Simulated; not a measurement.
## Magnetic state of Ca3Co2O6 from several starts

A self-consistent run ends on one state, which hangs on the start. Several orders of Ca3Co2O6 are therefore started and their energies compared.

Main program and level: unnamed code; PBEsol with U = 3.5 eV on Co d; plane-wave spin-polarised DFT, collinear, default PAW files, self-consistent single point.

## (1) Starting point

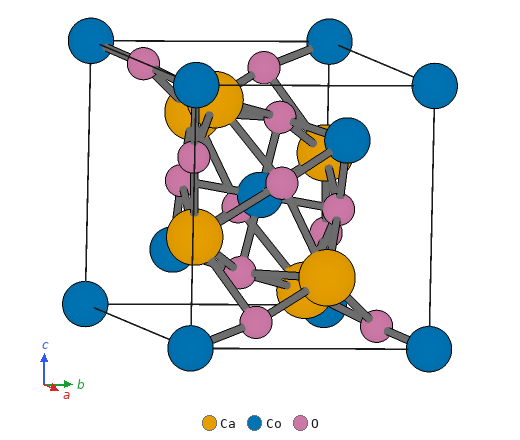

The cell as given, slightly off an axis (calcium orange, cobalt blue, oxygen pink). Bonds to atoms that aren't drawn are left out. Some periodic images of atoms are drawn too.

## (2) Order 1, typed as ferro ++++

The first start has every moment pointing the same way.

Input file input.yaml:

```yaml
crystal:
  lattice:
    - [4.5212982328, 2.6103727518, 3.4696442475]
    - [-4.5212982328, 2.6103727518, 3.4696442475]
    - [0.0, -5.2207455036, 3.4696442475]
  atoms:
    - { symbol: Ca, position: [0.61876144, 0.25, 0.88123856] }
    - { symbol: Ca, position: [0.25, 0.88123856, 0.61876144] }
    - { symbol: Ca, position: [0.88123856, 0.61876144, 0.25] }
    - { symbol: Ca, position: [0.38123856, 0.75, 0.11876144] }
    - { symbol: Ca, position: [0.11876144, 0.38123856, 0.75] }
    - { symbol: Ca, position: [0.75, 0.11876144, 0.38123856] }
    - { symbol: Co, position: [0.0, 0.0, 0.0], spin: 3.0 }
    - { symbol: Co, position: [0.5, 0.5, 0.5], spin: 3.0 }
    - { symbol: Co, position: [0.25, 0.25, 0.25], spin: 3.0 }
    - { symbol: Co, position: [0.75, 0.75, 0.75], spin: 3.0 }
    - { symbol: O, position: [0.78899049, 0.46200901, 0.59328785] }
    - { symbol: O, position: [0.59328785, 0.78899049, 0.46200901] }
    - { symbol: O, position: [0.46200901, 0.59328785, 0.78899049] }
    - { symbol: O, position: [0.03799099, 0.71100951, 0.90671215] }
    - { symbol: O, position: [0.90671215, 0.03799099, 0.71100951] }
    - { symbol: O, position: [0.71100951, 0.90671215, 0.03799099] }
    - { symbol: O, position: [0.21100951, 0.53799099, 0.40671215] }
    - { symbol: O, position: [0.40671215, 0.21100951, 0.53799099] }
    - { symbol: O, position: [0.53799099, 0.40671215, 0.21100951] }
    - { symbol: O, position: [0.96200901, 0.28899049, 0.09328785] }
    - { symbol: O, position: [0.28899049, 0.09328785, 0.96200901] }
    - { symbol: O, position: [0.09328785, 0.96200901, 0.28899049] }
magnetization:
  spin_polarized: true
kpoints:
  mp_grid: { grid: [6, 6, 6] }
hamiltonian:
  xc: pbesol
  hubbard: { sites: [{ species: Co, l: d, u_eff: 3.5 }] }
scf:
  occupations: { method: fermi_dirac, width: 0.05 }
checkpoint:
  write: ground.run
  compress: false
  write_wavefunctions: false
  write_every: 100000
```

Run with:

```sh
$ dft run input.yaml --threads 32 --pin off --max-ram 92160MiB --backend cuda --events-out ev --progress --plain --runs-dir out --max-vram 78GiB
```

Numbers of over 12 decimals in the logs are rounded to 6 here.

The program printed:

```text
Ca: projections on atomic orbitals take those of the free atom [Ne] 3s2 3p6 4s2, of charge +0.00 (hamiltonian.pseudopotentials.projection_atoms); the dataset's partial waves leave at most 2.9e-7 of an orbital's norm unspanned inside its sphere
Co: projections on atomic orbitals take those of the free atom [Ne] 3s2 3p6 3d7 4s2, of charge +0.00 (hamiltonian.pseudopotentials.projection_atoms); the dataset's partial waves leave at most 1.4e-6 of an orbital's norm unspanned inside its sphere
O: projections on atomic orbitals take those of the free atom [He] 2s2 2p4, of charge +0.00 (hamiltonian.pseudopotentials.projection_atoms); the dataset's partial waves leave at most 1.9e-8 of an orbital's norm unspanned inside its sphere
Engine: dft, aarch64-unknown-linux-gnu
Pseudopotentials: kind: paw
Pseudopotential: Ca, paw, valence charge 10, recommended cutoff 420 eV (normal), Ca.paw
Pseudopotential: Co, paw, valence charge 17, recommended cutoff 420 eV (normal), Co.paw
Pseudopotential: O, paw, valence charge 6, recommended cutoff 420 eV (normal), O.paw
Functional definition: PBEsol
  exchange = pbesol_x
  correlation = pbesol_c
device memory: the entry about to start is reckoned to put 15.5 GiB on a device that reports 142.9 GiB free (of which the cap on the GPU budget leaves the run 78.0 GiB)
GPU FFT provider: cuFFT
GPU libraries: cuBLAS 13.8.1, cuFFT 12.4.0, cuSOLVER 12.3.2
GPU matrix products: emulated (plane waves: as basis.precision tells), large ones in fixed point in workspaces of 1.00 GiB
Crystal: 22 atoms, lattice volume = 245.698 Å³
Basis set: ecut = 420 eV, 4805 PW (Γ)
Bands: 128, of which v1, the nominal top of the filled ones, is band 100 counted from 1 (99 counted from 0)
Symmetry: 12 space group operations
Space group: R-3c (ITA 167), of the structure as read, at distance tolerance 6.3e-5 Å
Magnetic group: BNS 167.103 (UNI 1333), of the structure as read, at distance tolerance 6.3e-5 Å
k-points: 32 of 216
Non-local potential: Ca, projectors of the file, l = 0: 3, l = 1: 2, l = 2: 2
Non-local potential: Co, projectors of the file, l = 0: 3, l = 1: 2, l = 2: 3, l = 3: 1
Non-local potential: O, projectors of the file, l = 0: 2, l = 1: 2, l = 2: 1
PAW form: soft (Blöchl's): semilocal exchange-correlation on the pseudo side does not see the compensation charge
PAW frozen core: Ca, regenerated for the run's functional, and the local potential with it (the file was generated under x = pbe(κ = 0.804, μ = 0.219515), c = pbe(β = 0.066725))
PAW frozen core: Co, regenerated for the run's functional, and the local potential with it (the file was generated under x = pbe(κ = 0.804, μ = 0.219515), c = pbe(β = 0.066725))
PAW frozen core: O, regenerated for the run's functional, and the local potential with it (the file was generated under x = pbe(κ = 0.804, μ = 0.219515), c = pbe(β = 0.066725))
PAW one-centre angular grid: Ca, 110 points (default); XC on 64 Gauss nodes
PAW one-centre angular grid: Co, 590 points (default); XC on 64 Gauss nodes
PAW one-centre angular grid: O, 110 points (default); XC on 64 Gauss nodes
Initial density: superposition of atomic densities (chi_scale 0.1, normalization cell, long waves kept (reshape's long-wave potential 0.02 eV rms))
Starting moments: Σ|m| = 12 μB on 4 of 22 sites
Initial wavefunctions: pseudopotential atomic-orbital guess
GPU buffer pool allocated for 91125 grid points (all kernels)
GPU transforms: local potential and band sums: pruned to the plane-wave sphere, on 45×45×45
Functional: x = pbesol(κ = 0.804, μ = 0.123457), c = pbesol(β = 0.046)
SCF iter   1: F=—  HF=-37875.677735 eV  |F-HF|=—  |Δ(HF+E_count)|=         —  Δρ=1.05e-1 (↑5.87e-2 ↓1.05e-1)  dr2=4.46e1  dr2_m=4.05e0  M=9.723 μB ∫|m|=10.112 μB  β_m=0.30  ethr=3.10e-3  ⟨swp⟩=7.2  Hψ=36397  notcnv=0  defer=320
preconditioner: auto → Kerker (q_TF=auto, 2.636 Å⁻¹)  [metal: Δε(μ)=0.001 eV  Ē_g=13.409 eV  σ=0.050 eV  W_gap=0.00  n_scr=80 (ndim 8)  ℏωp=29.6 eV  f_vac=0.000  D(μ)=17.01/eV (n_scr^D=176)]
spin=Collinear: Kerker preconditioning applied to the charge; magnetization (m = ρ↑ − ρ↓) channel mixes plain (no charge-response kernel on spin).
SCF iter   2: F=—  HF=-37872.271382 eV  |F-HF|=—  |Δ(HF+E_count)|=    3.41e0  Δρ=1.25e-1 (↑2.40e-2 ↓1.25e-1)  dr2=4.18e1  dr2_m=9.17e0  M=13.888 μB ∫|m|=13.916 μB  β_m=0.30  ethr=3.10e-3  ⟨swp⟩=3.0  Hψ=16695  notcnv=0  defer=1152
SCF iter   3: F=—  HF=-37872.049979 eV  |F-HF|=—  |Δ(HF+E_count)|=   2.21e-1  Δρ=1.03e-1 (↑6.86e-2 ↓1.03e-1)  dr2=4.61e1  dr2_m=4.27e0  M=8.640 μB ∫|m|=9.715 μB  β_m=0.30  ethr=3.10e-3  ⟨swp⟩=2.1  Hψ=16529  notcnv=0  defer=1152
SCF iter   4: F=—  HF=-37871.297953 eV  |F-HF|=—  |Δ(HF+E_count)|=   7.52e-1  Δρ=6.43e-2 (↑1.98e-2 ↓6.43e-2)  dr2=9.22e0  dr2_m=3.13e0  M=11.649 μB ∫|m|=11.807 μB  β_m=0.30  ethr=3.10e-3  ⟨swp⟩=2.2  Hψ=12048  notcnv=0  defer=1152
SCF iter   5: F=—  HF=-37870.934254 eV  |F-HF|=—  |Δ(HF+E_count)|=   3.64e-1  Δρ=3.93e-2 (↑1.40e-2 ↓3.93e-2)  dr2=3.25e0  dr2_m=1.29e0  M=11.327 μB ∫|m|=11.540 μB  β_m=0.30  ethr=3.10e-3  ⟨swp⟩=3.6  Hψ=17701  notcnv=0  defer=1152
SCF iter   6: F=—  HF=-37871.148567 eV  |F-HF|=—  |Δ(HF+E_count)|=   2.14e-1  Δρ=2.91e-2 (↑2.91e-2 ↓2.70e-2)  dr2=2.02e0  dr2_m=1.14e0  M=9.236 μB ∫|m|=10.021 μB  β_m=0.30  ethr=1.63e-3  ⟨swp⟩=2.5  Hψ=7479  notcnv=0  defer=1152
SCF iter   7: F=—  HF=-37871.430128 eV  |F-HF|=—  |Δ(HF+E_count)|=   2.82e-1  Δρ=1.59e-2 (↑1.04e-2 ↓1.59e-2)  dr2=1.90e-1  dr2_m=3.49e-1  M=10.243 μB ∫|m|=10.658 μB  β_m=0.30  ethr=1.01e-3  ⟨swp⟩=2.0  Hψ=11472  notcnv=0  defer=1152
SCF iter   8: F=—  HF=-37871.597702 eV  |F-HF|=—  |Δ(HF+E_count)|=   1.68e-1  Δρ=1.12e-2 (↑8.77e-3 ↓1.12e-2)  dr2=2.53e-2  dr2_m=2.19e-1  M=10.013 μB ∫|m|=10.466 μB  β_m=0.30  ethr=9.48e-5  ⟨swp⟩=2.0  Hψ=7809  notcnv=0  defer=1152
SCF iter   9: F=—  HF=-37871.713585 eV  |F-HF|=—  |Δ(HF+E_count)|=   1.16e-1  Δρ=1.21e-2 (↑1.21e-2 ↓1.17e-2)  dr2=2.22e-1  dr2_m=2.67e-1  M=9.544 μB ∫|m|=10.112 μB  β_m=0.30  ethr=1.26e-5  ⟨swp⟩=2.0  Hψ=14594  notcnv=0  defer=1152
Mixer restart at iter 9: flushing history
spin-set hold released at iteration 9 (site moments contracting): the magnetisation degrees of freedom join the quasi-Newton model from the next iteration; the mixer history was flushed
[...]
SCF 1 converged in 66 iterations: F = -37873.767188 eV  dr2 = 5.08e-8
  greatest PAW one-centre occupation: 1.003 electrons in one spin orbital (limit 2), on the Co atom at site 8 (counted from 0), in its partial waves of l = 1
concurrent solve slots: 28 of 32 are kept, ahead of what memory takes: no pass of the eigensolver takes more rounds on 28
[...]
preconditioner: auto → Kerker (q_TF=auto, 2.636 Å⁻¹)  [metal: Δε(μ)=0.003 eV  Ē_g=13.413 eV  σ=0.050 eV  W_gap=0.01  n_scr=80 (ndim 8)  ℏωp=29.6 eV  f_vac=0.000  D(μ)=24.12/eV (n_scr^D=310)]
spin=Collinear: Kerker preconditioning applied to the charge; magnetization (m = ρ↑ − ρ↓) channel mixes plain (no charge-response kernel on spin).
[...]
spin-set hold released at iteration 15 (site moments' squared step at or under half its running peak, from the soft ceiling on): the magnetisation degrees of freedom join the quasi-Newton model from the next iteration; the mixer history was flushed
[...]
an SCF from ferrimagnetic starting moments (0.00, 0.00, 0.00, 0.00, 0.00, 0.00, 3.00, 3.00, -3.00, 3.00, 0.00, 0.00, 0.00, 0.00, 0.00, 0.00, 0.00, 0.00, 0.00, 0.00, 0.00, 0.00 Bohr magnetons, atom by atom) was given up at its iteration 44, 29.57 meV above the state that the run had reached, since by an estimate from its pace it could not come under that state, or it stood over it at the last iteration that such an SCF is given: that state stands; the SCF set out from the atoms and, under a Hubbard term, can stand on another filling of the shells than the run's state, so that by this SCF it is not known whether that order lies lower. [rest of the remark cut]
device memory: the entry about to start is reckoned to put 24.2 GiB on a device that reports 160.9 GiB free (of which the cap on the GPU budget leaves the run 78.0 GiB)
GPU FFT provider: cuFFT
GPU libraries: cuBLAS 13.8.1, cuFFT 12.4.0, cuSOLVER 12.3.2
GPU matrix products: emulated (plane waves: as basis.precision tells), large ones in fixed point in workspaces of 1.00 GiB
GPU buffer pool allocated for 91125 grid points (all kernels)
GPU transforms: local potential and band sums: pruned to the plane-wave sphere, on 45×45×45
[...]
preconditioner: auto → Kerker (q_TF=auto, 2.636 Å⁻¹)  [metal: Δε(μ)=0.004 eV  Ē_g=13.416 eV  σ=0.050 eV  W_gap=0.02  n_scr=80 (ndim 8)  ℏωp=29.6 eV  f_vac=0.000  D(μ)=17.18/eV (n_scr^D=188)]
spin=Collinear: Kerker preconditioning applied to the charge; magnetization (m = ρ↑ − ρ↓) channel mixes plain (no charge-response kernel on spin).
[...]
SCF iter  52: F=—  HF=-37873.974176 eV  |F-HF|=—  |Δ(HF+E_count)|=   6.97e-1  Δρ=1.70e-2 (↑1.09e-2 ↓1.70e-2)  dr2=1.92e-1  dr2_m=3.61e-1  M=8.000 μB ∫|m|=8.121 μB  β_m=0.89  ethr=3.24e-7  ⟨swp⟩=4.1  Hψ=92713  notcnv=0  defer=4480
SCF iter  53: F=—  HF=-37873.887821 eV  |F-HF|=—  |Δ(HF+E_count)|=   8.64e-2  Δρ=6.03e-3 (↑5.36e-3 ↓6.03e-3)  dr2=2.59e-1  dr2_m=6.73e-3  M=8.000 μB ∫|m|=8.142 μB  β_m=0.77  ethr=3.24e-7  ⟨swp⟩=3.8  Hψ=84896  notcnv=0  defer=4480
SCF iter  54: F=—  HF=-37873.824680 eV  |F-HF|=—  |Δ(HF+E_count)|=   6.31e-2  Δρ=2.09e-3 (↑2.08e-3 ↓2.09e-3)  dr2=4.79e-2  dr2_m=3.26e-3  M=8.000 μB ∫|m|=8.136 μB  β_m=0.89  ethr=3.24e-7  ⟨swp⟩=4.0  Hψ=80095  notcnv=0  defer=4480
SCF iter  55: F=—  HF=-37873.805859 eV  |F-HF|=—  |Δ(HF+E_count)|=   1.88e-2  Δρ=1.74e-3 (↑1.12e-3 ↓1.74e-3)  dr2=3.88e-3  dr2_m=2.88e-3  M=8.000 μB ∫|m|=8.129 μB  β_m=0.94  ethr=3.24e-7  ⟨swp⟩=3.0  Hψ=73183  notcnv=0  defer=4480
SCF iter  56: F=—  HF=-37873.802961 eV  |F-HF|=—  |Δ(HF+E_count)|=         —  Δρ=1.52e-3 (↑7.23e-4 ↓1.52e-3)  dr2=6.00e-3  dr2_m=6.92e-4  M=8.000 μB ∫|m|=8.131 μB  β_m=0.94  ethr=3.24e-7  ⟨swp⟩=2.5  Hψ=58149  notcnv=0  defer=4480
Mixer restart at iter 56: flushing history
SCF iter  57: F=—  HF=-37873.807867 eV  |F-HF|=—  |Δ(HF+E_count)|=   4.91e-3  Δρ=9.47e-4 (↑8.96e-4 ↓9.47e-4)  dr2=2.85e-3  dr2_m=3.02e-4  M=8.000 μB ∫|m|=8.132 μB  β_m=0.81  ethr=3.24e-7  ⟨swp⟩=3.0  Hψ=62015  notcnv=0  defer=4480
SCF iter  58: F=—  HF=-37873.806067 eV  |F-HF|=—  |Δ(HF+E_count)|=   1.80e-3  Δρ=6.05e-4 (↑2.77e-4 ↓6.05e-4)  dr2=1.44e-3  dr2_m=2.14e-4  M=8.000 μB ∫|m|=8.132 μB  β_m=0.91  ethr=3.24e-7  ⟨swp⟩=2.4  Hψ=52719  notcnv=0  defer=4480
SCF iter  59: F=—  HF=-37873.806365 eV  |F-HF|=—  |Δ(HF+E_count)|=   2.98e-4  Δρ=1.48e-4 (↑1.04e-4 ↓1.48e-4)  dr2=1.05e-4  dr2_m=1.26e-5  M=8.000 μB ∫|m|=8.134 μB  β_m=0.95  ethr=3.24e-7  ⟨swp⟩=2.0  Hψ=51152  notcnv=0  defer=4480
SCF iter  60: F=—  HF=-37873.806371 eV  |F-HF|=—  |Δ(HF+E_count)|=   6.11e-6  Δρ=1.58e-4 (↑3.84e-5 ↓1.58e-4)  dr2=2.72e-5  dr2_m=1.25e-5  M=8.000 μB ∫|m|=8.134 μB  β_m=0.98  ethr=5.27e-8  ⟨swp⟩=2.0  Hψ=52823  notcnv=0  defer=4480
an SCF from ferromagnetic starting moments (0.00, 0.00, 0.00, 0.00, 0.00, 0.00, 3.00, 3.00, 3.00, 3.00, 0.00, 0.00, 0.00, 0.00, 0.00, 0.00, 0.00, 0.00, 0.00, 0.00, 0.00, 0.00 Bohr magnetons, atom by atom) was given up at its iteration 60, 3.58 meV above the state that the run had reached, since by an estimate from its pace it could not come under that state, or it stood over it at the last iteration that such an SCF is given: that state stands; the SCF set out from the atoms and, under a Hubbard term, can stand on another filling of the shells than the run's state, so that by this SCF it is not known whether that order lies lower. [rest of the remark cut]
the band table was solved once the SCF had ended and its energy, with any forces and stress, was formed, with the checks that follow a solve (44371 applications of the Hamiltonian). They found nothing against the state; the energy, forces and stress were not computed again (output.eigenvalues in the input reference)
SCF converged after 2 iterations
Stability not told: the SCF's own minimisation came to no verdict on its close; the lowest value that the minimisation read is 3.3e-3 (residual 3.0e-3): no lower mode is shown, and none is ruled out
Magnetization: 8.0000 μB (104.0000 up, 96.0000 down)
Absolute magnetization: 8.1580 μB (∫|ρ↑−ρ↓|, with the PAW one-centre terms)
Spin contamination: 0.0165 ħ² per cell (⟨S²⟩ above its minimum at these occupations)
Per-site moments (μB) at R_I (Å): [(0.00475012, 0.963454), (0.00490248, 0.963454), (0.00498045, 0.963454), (0.00498045, 0.963454), (0.00475012, 0.963454), (0.00490248, 0.963454), (0.054934, 0.787092), (0.054934, 0.787092), (2.861143, 0.844915), (2.861143, 0.844915), (0.125939, 0.787092), (0.145874, 0.787092), (0.131794, 0.787092), (0.136793, 0.787092), (0.123834, 0.787092), (0.143042, 0.787092), (0.143042, 0.787092), (0.123834, 0.787092), (0.136793, 0.787092), (0.131794, 0.787092), (0.125939, 0.787092), (0.145874, 0.787092)]
Free energy (F): -37873.809955 eV
Harris-Foulkes:  -37873.809955 eV  (|F-HF|=3.42e-9)
Internal energy: -37873.809943 eV  (E = F + TS)
E sigma→0 (E₀):  -37873.809949 eV
Entropy (-TS):   -0.000012 eV (-0.001 meV/atom)
Fermi energy:    10.607850 eV
--- Per-component energies (eV) ---
  E_band       = -1981.717882
  E_kinetic    = 5562.998578
  E_local      = -23583.496532  (includes V_loc(G=0)·N_el)
  E_nonlocal   = 2788.510405
  E_hartree    = 9491.468859
  E_xc         = -2324.483768
  E_vxc        = -2968.024277  (∫ρ·V_xc dr)
  E_hubbard    = 6.345962  (on-site DFT+U / exact-exchange correction)
  E_vhub       = -37.899711  (the Hubbard potential's part of the band-sum identity)
  E_paw        = -12760.729824  (= ΣΔE_a)
  E_vpaw       = -2726.768848  (= ΣTr[D̂ρ^β])
  E_aug_tail   = 0.028792  (compensation charges beyond the density's cutoff)
  E_ewald      = -17056.342313
  E_core_change = 1.889898  (= ΣΔE_core)
  E_smearing   = -0.000012  (= −TS)
  E_closure    = -0.000000  (closes the sum)
  Σ components = -37873.809955   (vs F -37873.809955, Δ=0.00e0)
--- Band table (eV; the first three rows and the last of 136) ---
  k-point 0 ↑: bands = [... 96 lower, 9.1047, 9.2207, 9.2211, 9.3974, 9.3989, 9.5973, 9.9886, 9.9903, ... 24 higher]
  k-point 1 ↑: bands = [... 96 lower, 9.1833, 9.2768, 9.3365, 9.4453, 9.4588, 9.5987, 9.9635, 9.9841, ... 24 higher]
  k-point 2 ↑: bands = [... 96 lower, 9.2083, 9.3273, 9.3945, 9.4491, 9.6844, 9.7028, 9.9033, 9.9394, ... 24 higher]
  k-point 67 ↓: bands = [... 96 lower, 11.2376, 11.2376, 11.5873, 11.5873, 11.7395, 11.7395, 12.0830, 12.0830, ... 24 higher]
Occupation matrices written to <dir>
```

Elapsed: 5.7 min, on 1 × NVIDIA GB200 with 32 threads of Arm Neoverse V2, shared host; peak memory 11 GiB.

Site moment by atom:

```csv
atom,site moment (μB)
Ca1,0.00
Ca2,0.00
Ca3,0.00
Ca4,0.00
Ca5,0.00
Ca6,0.00
Co7,0.05
Co8,0.05
Co9,2.86
Co10,2.86
O11,0.13
O12,0.15
O13,0.13
O14,0.14
O15,0.12
O16,0.14
O17,0.14
O18,0.12
O19,0.14
O20,0.13
O21,0.13
O22,0.15
```

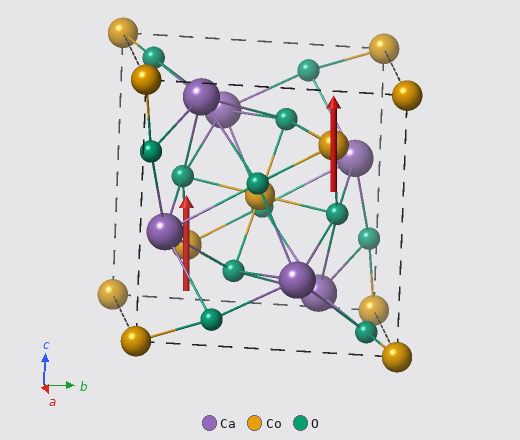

Site moment as arrows, the longest 2.86 μB. Up and down stand for the sign. Arrows give size and sign along the axis of quantisation, drawn up and down the page. Bonds to atoms that aren't drawn are left out. Some periodic images of atoms are drawn too.

The run ends ferromagnetic, with moments up to 2.86 μB; some typed moments fell under 0.15 μB.

(Part 1 of 2 ends here.)

[Logs and program files are shortened in this print: banners, set-up blocks, solver, clock and traceback lines can be left out without a mark of their own.]

[Logs are printed without paths, hosts, clocks, repeated set-up lines and the standing remarks that a program may print on its own settings, such as how far it seeks lower states.]

[Hosts, paths, dates, database ids (printed as entryN), source tags and the programs' standing remarks are cut or masked in the printed files.]

[Where a cell is said to come from a database of computed structures, the database is the Materials Project.]
